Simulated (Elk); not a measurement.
## Does MnAu4 carry moments in Elk?

Wanted: the moments of MnAu4 and the energy gained by spin polarisation.

Main program and level: Elk 11.2.3 (patched build); PBE; all-electron APW+lo, Dirac cores, scalar-relativistic bands.

## 1. Set-up

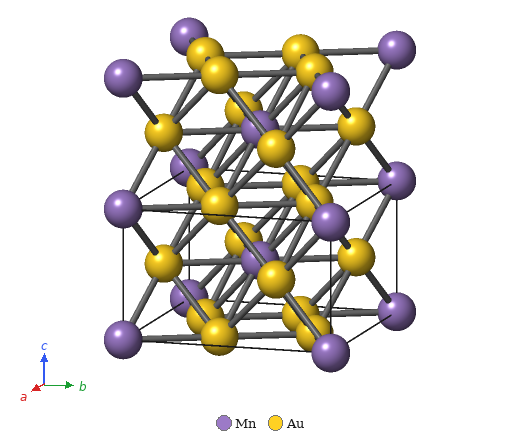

The cell as given, slightly off an axis (manganese light purple, gold yellow). 1×1×2 cells are drawn. This picture shows the conventional cell, with its axes. Some periodic images of atoms are drawn too.

The cell comes from a database of computed structures and need not be the stable phase.

## 2. Start 1: ferro +

The parallel start comes first: it fits the smallest cell, keeps the most symmetry and shows whether parallel moments form.

Moments are seeded by fields in the spheres (the last three columns under atoms), set against the wanted direction and reduced each loop.

elk.in reads:

```
tasks
  0
  33
  73

xctype
  20

rgkmax
  7.0

nempty
  8

swidth
  0.003675

reducebf
  0.5

epsengy
  1e-05

maxscl
  100

lmaxi
  3

spinpol
  .true.

sppath
  './'

avec
  -6.17047858567 6.17047858567 3.78145286432
  6.17047858567 -6.17047858567 3.78145286432
  6.17047858567 6.17047858567 -3.78145286432

atoms
  2
  'Mn.in'
  1
  0.0000000000 0.0000000000 0.0000000000   0.000000 0.000000 -0.175000
  'Au.in'
  4
  0.6015449600 0.7953882600 0.3969332300   0.000000 0.000000 0.000000
  0.7953882600 0.3984550400 0.1938433000   0.000000 0.000000 0.000000
  0.2046117400 0.6015449600 0.8061567000   0.000000 0.000000 0.000000
  0.3984550400 0.2046117400 0.6030667700   0.000000 0.000000 0.000000

ngridk
  14 14 14

plot3d
  0 0 0
  1 0 0
  0 1 0
  0 0 1
  26 26 26
```

Launch:

```sh
$ OMP_NUM_THREADS=16 elk
```

Numbers of over 12 decimals in the logs are rounded to 6 here.

Output:

```text
Warning(init1): few empty states an atom for a second variation :    8.000000000
 they are its basis, with spin, DFT+U, afieldc (12 by default), in Hartree-Fock and RDMFT; 30 and more for pressures
Warning(gndstate): core states of species 2 leak from the muffin-tin :   0.2013592403E-03

--- INFO.OUT ---
┌─────────────────────────┐
│ Elk code version 11.2.3 │
└─────────────────────────┘

All units are atomic (Hartree, Bohr, etc.)

┌─────────────────────────────────────────────────┐
│ Ground-state run starting from atomic densities │
└─────────────────────────────────────────────────┘

Lattice vectors :
  -6.170478586       6.170478586       3.781452864
   6.170478586      -6.170478586       3.781452864
   6.170478586       6.170478586      -3.781452864

Reciprocal lattice vectors :
  0.7214938067E-17  0.5091327374      0.8307898489
  0.5091327374      0.7214938067E-17  0.8307898489
  0.5091327374      0.5091327374     -0.2726270910E-17

Unit cell volume      :    575.9123365
Brillouin zone volume :   0.4307082827

Muffin-tin inner radius fraction :   0.1000000000E-01

Nuclei treated as point charges

Species : 1 (Mn)
 parameters loaded from : Mn.in
 name : manganese
 nuclear charge    :   -25.00000000
 electronic charge :    25.00000000
 atomic mass :    100145.9370
 muffin-tin radius :    2.400000000
 number of radial points in muffin-tin :    993
 inner part over the whole radius :   0.9953723401E-02
 number on inner part of muffin-tin    :    700
 approximate nuclear radius :   0.7074591925E-04
 number of mesh points to nuclear radius :    330
 atomic positions (lattice), magnetic fields (Cartesian) :
  1 :   0.00000000  0.00000000  0.00000000    0.00000000  0.00000000 -0.17500000

Species : 2 (Au)
 parameters loaded from : Au.in
 name : gold
 nuclear charge    :   -79.00000000
 electronic charge :    79.00000000
 atomic mass :    359048.0562
 muffin-tin radius :    2.666673100
 number of radial points in muffin-tin :   1393
 inner part over the whole radius :   0.9949535522E-02
 number on inner part of muffin-tin    :    999
 approximate nuclear radius :   0.1033733540E-03
 number of mesh points to nuclear radius :    525
 atomic positions (lattice), magnetic fields (Cartesian) :
  1 :  -0.39845504 -0.20461174  0.39693323    0.00000000  0.00000000  0.00000000
  2 :  -0.20461174  0.39845504  0.19384330    0.00000000  0.00000000  0.00000000
  3 :   0.20461174 -0.39845504 -0.19384330    0.00000000  0.00000000  0.00000000
  4 :   0.39845504  0.20461174 -0.39693323    0.00000000  0.00000000  0.00000000

Total number of atoms per unit cell :    5
Total muffin-tin volume :    375.6356295
 ratio of muffin-tin to unit cell volume :   0.6522444576

Spin treatment :
 spin-polarised
 global magnetic field (Cartesian) :    0.000000000       0.000000000       0.000000000
 collinear magnetisation in z-direction

Number of Bravais lattice symmetries :   16
Number of crystal symmetries         :    8
Crystal has inversion symmetry
Real symmetric eigensolver will be used

k-point grid :     14    14    14
k-point offset :    0.000000000       0.000000000       0.000000000
k-point set is reduced with full crystal symmetry group
Total number of k-points :      376

Muffin-tin radius times maximum |G+k| :    7.000000000
 using average radius
Maximum |G+k| for APW functions       :    2.678566153
Maximum (1/2)|G+k|²                   :    3.587358318
Maximum |G| for potential and density :    12.00000000
Constant for pseudocharge density :    8
 order of it for each species :   15  15
 order of it for pair densities of each species (exact exchange by exxq0 0: 15) :    7  10
Radial integration step length :    1

G-vector grid sizes :     40    40    40
Number of G-vectors :    16819

Maximum angular momentum used for
 APW functions            :    8
 outer part of muffin-tin :    6
 inner part of muffin-tin :    3

Total nuclear charge    :   -341.0000000
Total core charge       :    202.0000000
Total valence charge    :    139.0000000
Total excess charge     :    0.000000000
Total electronic charge :    341.0000000

Effective Wigner radius, rₛ :   0.7387618572

Number of empty states         :     40
Total number of valence states :    220
Total number of core states    :    202

Third-order local-orbitals added for an l without core states : T
Total number of local-orbitals :    175

Exchange-correlation functional :     20     0     0
 Perdew-Burke-Ernzerhof, Phys. Rev. Lett. 77, 3865 (1996)
 gradient requirement :    1
 generalised gradient approximation (GGA)

Smearing type :    3
 Fermi-Dirac
Smearing width :   0.3675000000E-02
Effective electronic temperature (K) :    1160.473216

Mixing type :    3
 Broyden mixing, J. Phys. A: Math. Gen. 17, L317 (1984)

Kohn-Sham potential initialised from atomic data

┌──────────────────────────────┐
│ Self-consistent loop started │
└──────────────────────────────┘

┌─────────────────┐
│ Loop number : 1 │
└─────────────────┘

Energies :
 Fermi                       :     0.122047
 sum of occupied eigenvalues :     -47573.125340518
 electron kinetic            :      88691.785926241
 core electron kinetic       :      85069.942669744
 Coulomb                     :     -164527.65565073
 Coulomb potential           :     -134364.46974173
 nuclear-nuclear             :     -7239.6666776736
 electron-nuclear            :     -180393.34085950
 Hartree                     :      23105.351886439
 Madelung                    :     -97345.420779867
 xc potential                :     -1900.3490360896
 xc effective B-field        :    -0.68599719496458E-01
 external B-field            :      0.000000
 exchange                    :     -1492.3713452355
 correlation                 :     -20.596749953518
 electron entropic           :    -0.77810559702748E-02
 total energy                :     -77348.845600738
 (external B-field energy excluded from total)

Density of states at Fermi energy :    174.9096339
 (states/Hartree/unit cell)

Estimated indirect band gap :   0.2464023521E-04
 from k-point 219 to k-point 83
Estimated direct band gap   :   0.3832254378E-03
 at k-point 270

Charges :
 core                        :    202.0000000
 valence                     :    139.0000000
 interstitial                :    6.246647101
 muffin-tins (core leakage)
  species : 1 (Mn)
   atom 1                    :    25.83136721     ( -0.2246776525E-06)
  species : 2 (Au)
   atom 1                    :    77.23049642     (  0.2220388454E-03)
   atom 2                    :    77.23049642     (  0.2220388454E-03)
   atom 3                    :    77.23049642     (  0.2220388454E-03)
   atom 4                    :    77.23049642     (  0.2220388454E-03)
[...]
species : 2 (Au)
   atom 1                    :   0.1063318162
   atom 2                    :   0.1063318162
   atom 3                    :   0.1063318162
   atom 4                    :   0.1063318162
 total in muffin-tins        :    2.343420377
 total moment                :    2.297366050

┌─────────────────┐
│ Loop number : 2 │
└─────────────────┘

Energies :
 Fermi                       :     0.127349
 sum of occupied eigenvalues :     -47573.820148282
 electron kinetic            :      88691.843406791
 core electron kinetic       :      85068.525739030
 Coulomb                     :     -164530.35437302
 Coulomb potential           :     -134355.50182458
 nuclear-nuclear             :     -7239.6666776736
 electron-nuclear            :     -180407.93787056
 Hartree                     :      23117.250175221
 Madelung                    :     -97352.603460729
 xc potential                :     -1910.0507718940
 xc effective B-field        :    -0.96722701102696E-01
 external B-field            :      0.000000
 exchange                    :     -1492.3681085283
 correlation                 :     -20.596522430404
 electron entropic           :    -0.61904668351584E-02
 total energy                :     -77351.481787651
 (external B-field energy excluded from total)

Density of states at Fermi energy :    137.2946696
 (states/Hartree/unit cell)

Estimated indirect band gap :   0.5534536629E-04
 from k-point 170 to k-point 207
Estimated direct band gap   :   0.3484399574E-03
 at k-point 339

Charges :
 core                        :    202.0000000
 valence                     :    139.0000000
 interstitial                :    6.241001044
 muffin-tins (core leakage)
  species : 1 (Mn)
   atom 1                    :    25.37536383     ( -0.2246775779E-06)
  species : 2 (Au)
   atom 1                    :    77.34590878     (  0.2211331481E-03)
   atom 2                    :    77.34590878     (  0.2211331481E-03)
   atom 3                    :    77.34590878     (  0.2211331481E-03)
   atom 4                    :    77.34590878     (  0.2211331481E-03)
 total in muffin-tins        :    334.7589990
 total calculated charge     :    340.9967725
 total charge                :    341.0000000
 error                       :   0.3227461402E-02

Moments :
 interstitial                :  -0.3032973345E-01
 muffin-tins
  species : 1 (Mn)
   atom 1                    :    2.293756922
  species : 2 (Au)
   atom 1                    :   0.9848885319E-01
   atom 2                    :   0.9848885319E-01
   atom 3                    :   0.9848885319E-01
   atom 4                    :   0.9848885319E-01
 total in muffin-tins        :    2.687712335
 total moment                :    2.657382602

RMS change in Kohn-Sham potential (target) :    2.689309297     (  0.1000000000E-05)
Absolute change in total energy (target)   :    2.636186914     (  0.1000000000E-04)

[... loops 3 to 17 left out ...]

┌──────────────────┐
│ Loop number : 18 │
└──────────────────┘

Energies :
 Fermi                       :     0.295627
 sum of occupied eigenvalues :     -47543.705341887
 electron kinetic            :      88724.580393396
 core electron kinetic       :      85070.797600869
 Coulomb                     :     -164560.42044809
 Coulomb potential           :     -134286.84171080
 nuclear-nuclear             :     -7239.6666776736
 electron-nuclear            :     -180538.54086889
 Hartree                     :      23217.787098467
 Madelung                    :     -97416.999592694
 xc potential                :     -1981.1468692423
 xc effective B-field        :    -0.297156
 external B-field            :      0.000000
 exchange                    :     -1493.8575330062
 correlation                 :     -20.594312979904
 electron entropic           :    -0.19444720746992E-02
 total energy                :     -77350.293845154
 (external B-field energy excluded from total)

Density of states at Fermi energy :    43.87513753
 (states/Hartree/unit cell)

Estimated indirect band gap :   0.1031020352E-03
 from k-point 199 to k-point 211
Estimated direct band gap   :   0.2814047384E-02
 at k-point 211

Charges :
 core                        :    202.0000000
 valence                     :    139.0000000
 interstitial                :    5.621148624
 muffin-tins (core leakage)
  species : 1 (Mn)
   atom 1                    :    23.55065854     ( -0.2246776667E-06)
  species : 2 (Au)
   atom 1                    :    77.95704821     (  0.2013592287E-03)
   atom 2                    :    77.95704821     (  0.2013592287E-03)
   atom 3                    :    77.95704821     (  0.2013592287E-03)
   atom 4                    :    77.95704821     (  0.2013592287E-03)
 total in muffin-tins        :    335.3788514
 total calculated charge     :    340.9969443
 total charge                :    341.0000000
 error                       :   0.3055716724E-02

Moments :
 interstitial                :   0.1119766123
 muffin-tins
  species : 1 (Mn)
   atom 1                    :    3.977547075
  species : 2 (Au)
   atom 1                    :   0.1443372115E-01
   atom 2                    :   0.1443372115E-01
   atom 3                    :   0.1443372115E-01
   atom 4                    :   0.1443372115E-01
 total in muffin-tins        :    4.035281959
 total moment                :    4.147258571

RMS change in Kohn-Sham potential (target) :   0.4933110610E-06 (  0.1000000000E-05)
Absolute change in total energy (target)   :   0.8108530892E-05 (  0.1000000000E-04)

Convergence targets achieved

┌──────────────────┐
│ Loop number : 19 │
└──────────────────┘

Energies :
 Fermi                       :     0.295627
 sum of occupied eigenvalues :     -47543.705329774
 electron kinetic            :      88724.580406364
 core electron kinetic       :      85070.797615076
 Coulomb                     :     -164560.42045046
 Coulomb potential           :     -134286.84169368
 nuclear-nuclear             :     -7239.6666776736
 electron-nuclear            :     -180538.54089091
 Hartree                     :      23217.787118116
 Madelung                    :     -97416.999603624
 xc potential                :     -1981.1468845932
 xc effective B-field        :    -0.297158
 external B-field            :      0.000000
 exchange                    :     -1493.8575335294
 correlation                 :     -20.594312904066
 electron entropic           :    -0.19444692930577E-02
 total energy                :     -77350.293835003
 (external B-field energy excluded from total)

Density of states at Fermi energy :    43.87508526
 (states/Hartree/unit cell)

Estimated indirect band gap :   0.1030872152E-03
 from k-point 199 to k-point 211
Estimated direct band gap   :   0.2814405230E-02
 at k-point 211

Charges :
 core                        :    202.0000000
 valence                     :    139.0000000
 interstitial                :    5.621148500
 muffin-tins (core leakage)
  species : 1 (Mn)
   atom 1                    :    23.55065707     ( -0.2246776845E-06)
  species : 2 (Au)
   atom 1                    :    77.95704861     (  0.2013592403E-03)
   atom 2                    :    77.95704861     (  0.2013592403E-03)
   atom 3                    :    77.95704861     (  0.2013592403E-03)
   atom 4                    :    77.95704861     (  0.2013592403E-03)
 total in muffin-tins        :    335.3788515
 total calculated charge     :    340.9969443
 total charge                :    341.0000000
 error                       :   0.3055716796E-02

Moments :
 interstitial                :   0.1119766638
 muffin-tins
  species : 1 (Mn)
   atom 1                    :    3.977555603
  species : 2 (Au)
   atom 1                    :   0.1443328676E-01
   atom 2                    :   0.1443328676E-01
   atom 3                    :   0.1443328676E-01
   atom 4                    :   0.1443328676E-01
 total in muffin-tins        :    4.035288750
 total moment                :    4.147265413

┌──────────────────────────────┐
│ Self-consistent loop stopped │
└──────────────────────────────┘

Warning : core states of species 2 leak from the muffin-tin :   0.2013592403E-03

Wrote STATE.OUT
```

The job ended after 26 min (16 threads of Arm Neoverse V2, shared host; peak memory 3.8 GiB).

Spin moment in the muffin-tin sphere by atom:

```tsv
atom	spin moment in the muffin-tin sphere (μB)
Mn1	3.98
Au2	0.01
Au3	0.01
Au4	0.01
Au5	0.01
```

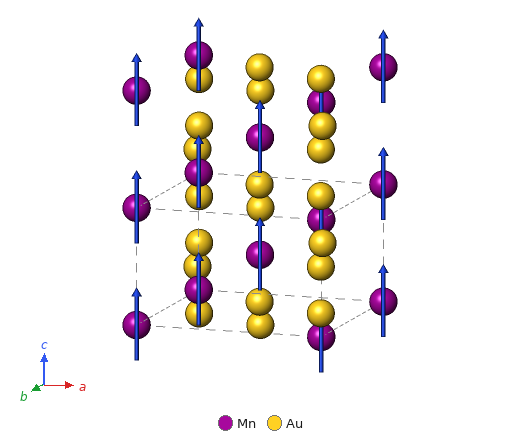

Spin moment in the muffin-tin sphere as arrows, the longest 3.98 μB. Up and down stand for the sign. Arrows give size and sign along the axis of quantisation, drawn up and down the page. 1×1×2 conventional cells are drawn. Some periodic images of atoms are drawn too.

Numbers from this step:

* density of states at the Fermi level: 1.612 states/eV/cell
* moment between the spheres: 0.1120 μB
* magnetization: 4.147 μB
* final state: ferromagnetic

After 19 cycles the largest moment stands at 3.98 μB.

[end of part 1 of 2]

[Logs and program files are shortened in this print: banners, set-up blocks, solver, clock and traceback lines can be left out without a mark of their own.]

[Logs are printed without paths, hosts, clocks, repeated set-up lines and the standing remarks that a program may print on its own settings, such as how far it seeks lower states.]

[Hosts, paths, dates, database ids (printed as entryN), source tags and the programs' standing remarks are cut or masked in the printed files.]

[Where a cell is said to come from a database of computed structures, the database is the Materials Project.]
